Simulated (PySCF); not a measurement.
# 1-Butyne: NMR shifts and electronic excitations at several levels of theory, part 2 of 3

PySCF 2.14.0. Atoms count from 0.

## Step 7: NMR shieldings: PBE0/pcSseg-0

What the job is given:

```
{"job": {"kind": "nmr", "xc": "PBE0", "basis": "pcSseg-0", "pop": true}, "charge": 0, "multiplicity": 1}
C      2.297359     0.043640     0.184750
C      1.127939    -0.271248     0.183276
C     -0.287500    -0.622240     0.171818
C     -1.192800     0.526321    -0.269381
H      3.335341     0.319019     0.187217
H     -0.575806    -0.963845     1.180746
H     -0.431053    -1.492304    -0.491593
H     -2.246854     0.212123    -0.260952
H     -0.940394     0.857586    -1.287222
H     -1.086051     1.391360     0.401267
```

Method: GIAO PBE0/pcSseg-0 NMR shielding, non-relativistic, gas phase.

Log:

```text
coarse grid: 8064 points
cycle   1  E = -155.4320401156  dE =  2.377e-01  |g| = 2.283e-01  |ddm| = 3.049e+00
cycle   2  E = -155.4370955387  dE = -5.055e-03  |g| = 1.974e-01  |ddm| = 4.945e-01
cycle   3  E = -155.4467951203  dE = -9.700e-03  |g| = 4.702e-02  |ddm| = 2.040e-01
cycle   4  E = -155.4471386411  dE = -3.435e-04  |g| = 2.994e-02  |ddm| = 7.211e-02
cycle   5  E = -155.4473539606  dE = -2.153e-04  |g| = 5.982e-03  |ddm| = 2.806e-02
cycle   6  E = -155.4473632044  dE = -9.244e-06  |g| = 4.910e-04  |ddm| = 6.262e-03
final grid: 77064 points
cycle   7  E = -155.4272850298  dE = -9.861e-06  |g| = 4.076e-03  |ddm| = 1.725e-02
cycle   8  E = -155.4272823325  dE =  2.697e-06  |g| = 5.240e-03  |ddm| = 9.539e-03
cycle   9  E = -155.4272887716  dE = -6.439e-06  |g| = 1.627e-03  |ddm| = 5.968e-03
cycle  10  E = -155.4272894260  dE = -6.544e-07  |g| = 1.231e-04  |ddm| = 1.365e-03
cycle  11  E = -155.4272894299  dE = -3.852e-09  |g| = 3.271e-05  |ddm| = 1.901e-04
cycle  12  E = -155.4272894301  dE = -2.893e-10  |g| = 3.793e-06  |ddm| = 4.378e-05
converged SCF energy = -155.4272894301

GIAO shielding tensors (ppm)
atom      isotropic    diamagn.    paramagn.     s11        s22        s33       span
  0 C      113.219     270.366    -157.147     41.972     42.485    255.198    213.226
  1 C      102.717     281.326    -178.609      2.255      8.921    296.976    294.720
  2 C      180.553     240.355     -59.802    169.250    179.595    192.814     23.564
  3 C      176.996     245.419     -68.423    165.233    172.564    193.191     27.958
  4 H       30.843      29.640       1.203     26.373     26.420     39.736     13.363
  5 H       30.829      28.058       2.771     25.400     30.067     37.020     11.620
  6 H       30.829      28.058       2.771     25.400     30.067     37.020     11.619
  7 H       31.825      28.952       2.873     27.397     29.066     39.014     11.618
  8 H       31.487      28.801       2.686     27.547     29.777     37.136      9.589
  9 H       31.487      28.801       2.686     27.547     29.778     37.135      9.588
```

Run time: 2.2 s. Hardware: 1 thread, shared host.

Key values: δ C1 90.8, C0 80.3, C3 16.5, C2 13.0, H5 2.00, H4 1.99 ppm (means over like atoms).

## Step 8: Excited states and response: HF/def2-SVPD

Same as in step 7 but for these lines:

```diff
@@ -1,2 +1,2 @@
-{"job": {"kind": "nmr", "xc": "PBE0", "basis": "pcSseg-0", "pop": true}, "charge": 0, "multiplicity": 1}
+{"job": {"kind": "uv", "xc": "HF", "basis": "def2-SVPD", "ip": true}, "charge": 0, "multiplicity": 1}
 C      2.297359     0.043640     0.184750
```

Level: TDDFT HF/def2-SVPD, vertical, gas phase, core orbitals frozen in the response.

Log:

```text
final grid: 77064 points
cycle   1  E = -154.7423392674  dE =  5.739e-01  |g| = 3.571e-01  |ddm| = 4.542e+00
cycle   2  E = -154.7859624851  dE = -4.362e-02  |g| = 1.265e-01  |ddm| = 1.168e+00
cycle   3  E = -154.7899812609  dE = -4.019e-03  |g| = 6.293e-02  |ddm| = 6.225e-01
cycle   4  E = -154.7910893140  dE = -1.108e-03  |g| = 1.556e-02  |ddm| = 1.701e-01
cycle   5  E = -154.7911501581  dE = -6.084e-05  |g| = 2.392e-03  |ddm| = 5.535e-02
cycle   6  E = -154.7911527014  dE = -2.543e-06  |g| = 4.823e-04  |ddm| = 1.338e-02
cycle   7  E = -154.7911528510  dE = -1.495e-07  |g| = 1.476e-04  |ddm| = 2.121e-03
cycle   8  E = -154.7911528651  dE = -1.415e-08  |g| = 5.158e-05  |ddm| = 5.139e-04
cycle   9  E = -154.7911528680  dE = -2.832e-09  |g| = 2.558e-05  |ddm| = 1.722e-04
cycle  10  E = -154.7911528690  dE = -1.091e-09  |g| = 1.251e-05  |ddm| = 8.186e-05
cycle  11  E = -154.7911528694  dE = -3.208e-10  |g| = 3.122e-06  |ddm| = 5.678e-05
converged SCF energy = -154.7911528694

Static polarisability (au): isotropic 46.317, principal 37.433 40.031 61.486

Singlet excitations
state   eV       nm        f      main configurations
  1   6.0799    203.9   0.00001   H->L+5 0.39, H-1->L+4 0.24, H-1->L+6 0.09
  2   6.6019    187.8   0.00099   H-1->L+5 0.35, H->L+4 0.29, H->L+6 0.10
  3   6.6060    187.7   0.00054   H-1->L+4 0.33, H->L+5 0.30, H-1->L+6 0.12
  4   8.0579    153.9   0.05276   H->L 0.72, H->L+1 0.16
  5   8.1257    152.6   0.07197   H-1->L 0.72, H-1->L+1 0.17
  6   9.1258    135.9   0.00308   H->L+1 0.40, H->L+3 0.26, H->L+2 0.26
  7   9.1899    134.9   0.01717   H-1->L+1 0.42, H-1->L+3 0.27, H-1->L+2 0.22
  8   9.9337    124.8   0.58561   H-1->L+1 0.24, H-1->L+3 0.22, H->L+4 0.17
  9   9.9493    124.6   0.06520   H->L+2 0.52, H->L+3 0.27
 10   9.9964    124.0   0.01515   H->L+1 0.26, H->L 0.16, H->L+5 0.13

Triplet excitations (Tamm-Dancoff, eV): 4.6649 5.6031 5.6066 6.4447
Vertical ionisation energy (delta-SCF) = 8.9194 eV
```

Run time: 4.8 s. Hardware: 1 thread, shared host.

Frontier orbitals and where they lie:

```csv
orbital,eV,atoms
HOMO−3,-14.24,"C3 37 %, C2 16 %, H7 15 %"
HOMO−2,-13.93,"C3 33 %, C2 19 %, H8 14 %"
HOMO−1,-10.46,"C0 42 %, C1 40 %, C2 6 %"
HOMO,-10.42,"C0 42 %, C1 40 %, C2 8 %"
LUMO,2.63,"C0 22 %, C3 18 %, C2 15 %"
LUMO+1,3.27,"C0 38 %, H4 19 %, C3 16 %"
LUMO+2,3.64,"H5 17 %, H6 17 %, C2 17 %"
```

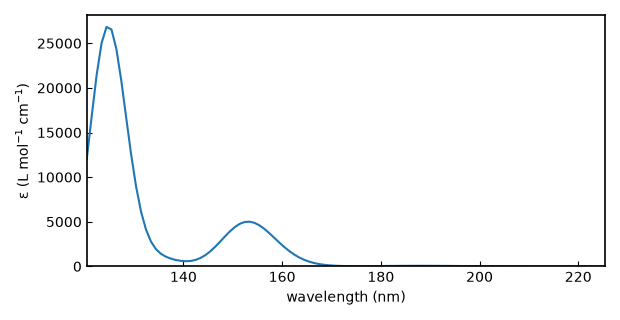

Absorption spectrum: each of the 10 states is a Gaussian band of 0.4 eV half-width at 1/e. Beyond the last state computed it falls off for lack of states.

Further results of this job:

```
           property  computed  measured
  dipole moment (D)      0.77      0.78
polarisability (Å³)      6.86      7.41
 HOMO–LUMO gap (eV)     13.05         –
      −ε(HOMO) (eV)     10.42         –
```

Measured: gas; NIST CCCBDB Release 22 (SRD 101), experimental dipoles; gas; NIST CCCBDB Release 22 (SRD 101), experimental polarizabilities.

## Step 9: Excited states and response: LDA/def2-SVPD

Same as in step 8 but for these lines:

```diff
@@ -1,2 +1,2 @@
-{"job": {"kind": "uv", "xc": "HF", "basis": "def2-SVPD", "ip": true}, "charge": 0, "multiplicity": 1}
+{"job": {"kind": "uv", "xc": "LDA", "basis": "def2-SVPD", "ip": true}, "charge": 0, "multiplicity": 1}
 C      2.297359     0.043640     0.184750
```

With the program's defaults for keys left out, this is: TDDFT LDA/def2-SVPD, vertical, gas phase, core orbitals frozen in the response.

Log:

```text
coarse grid: 8064 points
cycle   1  E = -154.2638458894  dE =  1.673e-01  |g| = 4.993e-01  |ddm| = 7.798e+00
cycle   2  E = -154.1983145360  dE =  6.553e-02  |g| = 6.915e-01  |ddm| = 2.497e+00
cycle   3  E = -154.3341306593  dE = -1.358e-01  |g| = 8.761e-02  |ddm| = 1.184e+00
cycle   4  E = -154.3340786340  dE =  5.203e-05  |g| = 8.806e-02  |ddm| = 2.051e-01
cycle   5  E = -154.3360418379  dE = -1.963e-03  |g| = 1.636e-02  |ddm| = 9.147e-02
cycle   6  E = -154.3361073566  dE = -6.552e-05  |g| = 4.256e-03  |ddm| = 3.132e-02
cycle   7  E = -154.3361124528  dE = -5.096e-06  |g| = 6.469e-04  |ddm| = 1.002e-02
final grid: 77064 points
cycle   8  E = -154.3826935365  dE = -3.215e-05  |g| = 2.647e-03  |ddm| = 1.085e-01
cycle   9  E = -154.3826910479  dE =  2.489e-06  |g| = 4.103e-03  |ddm| = 8.668e-03
cycle  10  E = -154.3826950992  dE = -4.051e-06  |g| = 9.792e-04  |ddm| = 4.892e-03
cycle  11  E = -154.3826953052  dE = -2.060e-07  |g| = 4.155e-04  |ddm| = 1.465e-03
cycle  12  E = -154.3826953487  dE = -4.349e-08  |g| = 8.273e-05  |ddm| = 5.764e-04
cycle  13  E = -154.3826953507  dE = -1.959e-09  |g| = 1.601e-05  |ddm| = 1.961e-04
cycle  14  E = -154.3826953507  dE = -7.134e-11  |g| = 2.834e-06  |ddm| = 4.453e-05
converged SCF energy = -154.3826953507

Static polarisability (au): isotropic 50.425, principal 39.947 43.461 67.867

Singlet excitations
state   eV       nm        f      main configurations
  1   6.3439    195.4   0.00057   H->L 0.94
  2   6.5851    188.3   0.03187   H-1->L 0.74, H->L+1 0.17, H-1->L+2 0.09
  3   6.7506    183.7   0.00047   H-1->L+1 0.80, H->L+2 0.16
  4   6.9981    177.2   0.01357   H->L+2 0.83, H-1->L+1 0.14
  5   7.0190    176.6   0.02096   H-1->L+2 0.64, H->L+1 0.36
  6   7.6535    162.0   0.00032   H->L+3 0.99
  7   7.7241    160.5   0.03119   H-1->L+3 0.92
  8   7.8114    158.7   0.03635   H->L+4 0.99
  9   7.8742    157.5   0.06232   H-1->L+4 0.94
 10   8.3414    148.6   0.17508   H-1->L+5 0.39, H->L+6 0.36

Triplet excitations (Tamm-Dancoff, eV): 5.5682 6.0146 6.0620 6.4635
Vertical ionisation energy (delta-SCF) = 10.1067 eV
```

It took 16 s on 1 thread, shared host.

Key values: HOMO -6.58 eV, LUMO -0.29 eV; lowest singlet 6.34 eV.

## Step 10: Excited states and response: PBE/def2-SVPD

Same as in step 9 but for these lines:

```diff
@@ -1,2 +1,2 @@
-{"job": {"kind": "uv", "xc": "LDA", "basis": "def2-SVPD", "ip": true}, "charge": 0, "multiplicity": 1}
+{"job": {"kind": "uv", "xc": "PBE", "basis": "def2-SVPD", "ip": true}, "charge": 0, "multiplicity": 1}
 C      2.297359     0.043640     0.184750
```

Method: TDDFT PBE/def2-SVPD, vertical, gas phase, core orbitals frozen in the response.

Log:

```text
coarse grid: 8064 points
cycle   1  E = -155.5394340134  dE =  1.765e-01  |g| = 4.761e-01  |ddm| = 7.296e+00
cycle   2  E = -155.4863453521  dE =  5.309e-02  |g| = 6.390e-01  |ddm| = 2.348e+00
cycle   3  E = -155.6048251721  dE = -1.185e-01  |g| = 7.084e-02  |ddm| = 1.183e+00
cycle   4  E = -155.6047068649  dE =  1.183e-04  |g| = 7.310e-02  |ddm| = 1.653e-01
cycle   5  E = -155.6060484444  dE = -1.342e-03  |g| = 1.518e-02  |ddm| = 8.267e-02
cycle   6  E = -155.6061053570  dE = -5.691e-05  |g| = 3.890e-03  |ddm| = 2.765e-02
cycle   7  E = -155.6061096283  dE = -4.271e-06  |g| = 6.047e-04  |ddm| = 8.720e-03
final grid: 77064 points
cycle   8  E = -155.6403352264  dE = -2.202e-05  |g| = 9.271e-03  |ddm| = 1.400e-01
cycle   9  E = -155.6403056224  dE =  2.960e-05  |g| = 1.397e-02  |ddm| = 2.884e-02
cycle  10  E = -155.6403556094  dE = -4.999e-05  |g| = 3.633e-03  |ddm| = 1.678e-02
cycle  11  E = -155.6403590556  dE = -3.446e-06  |g| = 5.282e-04  |ddm| = 4.044e-03
cycle  12  E = -155.6403591252  dE = -6.961e-08  |g| = 1.169e-04  |ddm| = 9.611e-04
cycle  13  E = -155.6403591290  dE = -3.755e-09  |g| = 1.640e-05  |ddm| = 2.743e-04
cycle  14  E = -155.6403591291  dE = -7.418e-11  |g| = 3.613e-06  |ddm| = 4.045e-05
converged SCF energy = -155.6403591291

Static polarisability (au): isotropic 49.771, principal 39.371 42.825 67.117

Singlet excitations
state   eV       nm        f      main configurations
  1   6.3145    196.3   0.00078   H->L 0.98
  2   6.4962    190.9   0.03449   H-1->L 0.81, H->L+1 0.13
  3   6.7437    183.9   0.00012   H-1->L+1 0.88, H->L+2 0.10
  4   6.9524    178.3   0.01346   H->L+2 0.90, H-1->L+1 0.10
  5   6.9583    178.2   0.01507   H-1->L+2 0.62, H->L+1 0.38
  6   7.5074    165.1   0.00034   H->L+3 0.99
  7   7.5576    164.1   0.02521   H-1->L+3 0.91
  8   7.6521    162.0   0.02855   H->L+4 0.99
  9   7.6997    161.0   0.04648   H-1->L+4 0.95
 10   8.2476    150.3   0.14346   H-1->L+5 0.53, H->L+6 0.27

Triplet excitations (Tamm-Dancoff, eV): 5.3576 5.7845 5.8117 6.4007
Vertical ionisation energy (delta-SCF) = 9.9295 eV
```

Run time: 33 s. Hardware: 1 thread, shared host.

In short: HOMO -6.43 eV, LUMO -0.15 eV; lowest singlet 6.31 eV.

## Step 11: Excited states and response: B3LYP/def2-SVPD

Same as in step 10 but for these lines:

```diff
@@ -1,2 +1,2 @@
-{"job": {"kind": "uv", "xc": "PBE", "basis": "def2-SVPD", "ip": true}, "charge": 0, "multiplicity": 1}
+{"job": {"kind": "uv", "xc": "B3LYP", "basis": "def2-SVPD", "ip": true}, "charge": 0, "multiplicity": 1}
 C      2.297359     0.043640     0.184750
```

Level: TDDFT B3LYP/def2-SVPD, vertical, gas phase, core orbitals frozen in the response.

Log:

```text
coarse grid: 8064 points
cycle   1  E = -155.7926558087  dE =  2.323e-01  |g| = 3.657e-01  |ddm| = 7.494e+00
cycle   2  E = -155.7914437307  dE =  1.212e-03  |g| = 3.719e-01  |ddm| = 2.025e+00
cycle   3  E = -155.8308119929  dE = -3.937e-02  |g| = 2.719e-02  |ddm| = 6.699e-01
cycle   4  E = -155.8309611112  dE = -1.491e-04  |g| = 1.215e-02  |ddm| = 6.407e-02
cycle   5  E = -155.8309950483  dE = -3.394e-05  |g| = 4.458e-03  |ddm| = 2.951e-02
cycle   6  E = -155.8309984911  dE = -3.443e-06  |g| = 2.551e-03  |ddm| = 9.006e-03
final grid: 77064 points
cycle   7  E = -155.8643469151  dE = -1.319e-05  |g| = 7.971e-03  |ddm| = 9.802e-02
cycle   8  E = -155.8642815606  dE =  6.535e-05  |g| = 1.774e-02  |ddm| = 2.699e-02
cycle   9  E = -155.8643629388  dE = -8.138e-05  |g| = 1.889e-03  |ddm| = 1.895e-02
cycle  10  E = -155.8643638414  dE = -9.026e-07  |g| = 1.105e-04  |ddm| = 2.424e-03
cycle  11  E = -155.8643638438  dE = -2.435e-09  |g| = 5.761e-05  |ddm| = 3.376e-04
cycle  12  E = -155.8643638448  dE = -9.499e-10  |g| = 8.234e-06  |ddm| = 1.274e-04
converged SCF energy = -155.8643638448

Static polarisability (au): isotropic 48.816, principal 38.889 42.078 65.482

Singlet excitations
state   eV       nm        f      main configurations
  1   6.4782    191.4   0.00010   H->L 0.58, H->L+2 0.21, H-1->L+1 0.11
  2   6.6717    185.8   0.01138   H-1->L 0.46, H->L+1 0.38, H-1->L+2 0.10
  3   6.7282    184.3   0.00009   H-1->L+1 0.86, H->L 0.11
  4   7.1253    174.0   0.01894   H->L+2 0.69, H->L 0.28
  5   7.1453    173.5   0.04114   H-1->L+2 0.45, H-1->L 0.42, H->L+1 0.11
  6   7.8989    157.0   0.01474   H->L+4 0.74, H->L+3 0.17
  7   7.9229    156.5   0.04486   H-1->L+4 0.62, H-1->L+2 0.17, H-1->L+3 0.13
  8   8.0499    154.0   0.00877   H->L+3 0.76, H->L+4 0.21
  9   8.1187    152.7   0.02590   H-1->L+3 0.68, H-1->L+4 0.26
 10   8.6218    143.8   0.16029   H-1->L+5 0.75

Triplet excitations (Tamm-Dancoff, eV): 5.3701 5.8395 5.8508 6.5300
Vertical ionisation energy (delta-SCF) = 10.0894 eV
```

Wall time 24 s (1 thread, shared host).

This run: HOMO -7.43 eV, LUMO 0.33 eV; lowest singlet 6.48 eV.

## Step 12: Excited states and response: PBE0/def2-SVPD

Same as in step 11 but for these lines:

```diff
@@ -1,2 +1,2 @@
-{"job": {"kind": "uv", "xc": "B3LYP", "basis": "def2-SVPD", "ip": true}, "charge": 0, "multiplicity": 1}
+{"job": {"kind": "uv", "xc": "PBE0", "basis": "def2-SVPD", "ip": true}, "charge": 0, "multiplicity": 1}
 C      2.297359     0.043640     0.184750
```

Level: TDDFT PBE0/def2-SVPD, vertical, gas phase, core orbitals frozen in the response.

Log:

```text
coarse grid: 8064 points
cycle   1  E = -155.6064483410  dE =  2.472e-01  |g| = 3.286e-01  |ddm| = 6.040e+00
cycle   2  E = -155.6120110518  dE = -5.563e-03  |g| = 2.986e-01  |ddm| = 1.597e+00
cycle   3  E = -155.6369760277  dE = -2.496e-02  |g| = 2.504e-02  |ddm| = 5.283e-01
cycle   4  E = -155.6370691681  dE = -9.314e-05  |g| = 1.642e-02  |ddm| = 5.604e-02
cycle   5  E = -155.6371227539  dE = -5.359e-05  |g| = 8.019e-03  |ddm| = 3.222e-02
cycle   6  E = -155.6371379778  dE = -1.522e-05  |g| = 1.743e-03  |ddm| = 1.133e-02
cycle   7  E = -155.6371387996  dE = -8.218e-07  |g| = 1.873e-04  |ddm| = 3.515e-03
final grid: 77064 points
cycle   8  E = -155.6620599233  dE = -1.833e-05  |g| = 5.325e-03  |ddm| = 9.261e-02
cycle   9  E = -155.6620580140  dE =  1.909e-06  |g| = 6.017e-03  |ddm| = 1.565e-02
cycle  10  E = -155.6620672207  dE = -9.207e-06  |g| = 1.424e-03  |ddm| = 7.221e-03
cycle  11  E = -155.6620677334  dE = -5.128e-07  |g| = 1.980e-04  |ddm| = 1.867e-03
cycle  12  E = -155.6620677426  dE = -9.189e-09  |g| = 5.885e-05  |ddm| = 3.780e-04
cycle  13  E = -155.6620677436  dE = -9.362e-10  |g| = 9.346e-06  |ddm| = 1.388e-04
converged SCF energy = -155.6620677436

Static polarisability (au): isotropic 48.230, principal 38.400 41.562 64.727

Singlet excitations
state   eV       nm        f      main configurations
  1   6.5598    189.0   0.00001   H->L 0.42, H->L+2 0.25, H-1->L+1 0.23
  2   6.8327    181.5   0.00733   H->L+1 0.43, H-1->L 0.37, H-1->L+2 0.14
  3   6.8599    180.7   0.00016   H-1->L+1 0.74, H->L 0.17
  4   7.3635    168.4   0.02095   H->L+2 0.62, H->L 0.36
  5   7.4057    167.4   0.04768   H-1->L 0.49, H-1->L+2 0.43
  6   8.2162    150.9   0.01669   H->L+4 0.76, H->L+3 0.15
  7   8.2467    150.3   0.05513   H-1->L+4 0.64, H-1->L+2 0.14, H-1->L+3 0.13
  8   8.3931    147.7   0.00847   H->L+3 0.77, H->L+4 0.19
  9   8.4654    146.5   0.02920   H-1->L+3 0.67, H-1->L+4 0.26
 10   8.9085    139.2   0.19631   H-1->L+5 0.71

Triplet excitations (Tamm-Dancoff, eV): 5.2837 5.8206 5.8303 6.6015
Vertical ionisation energy (delta-SCF) = 10.0513 eV
```

It took 24 s on 1 thread, shared host.

Key values: HOMO -7.66 eV, LUMO 0.63 eV; lowest singlet 6.56 eV.

(Continued in part 3 of 3.)
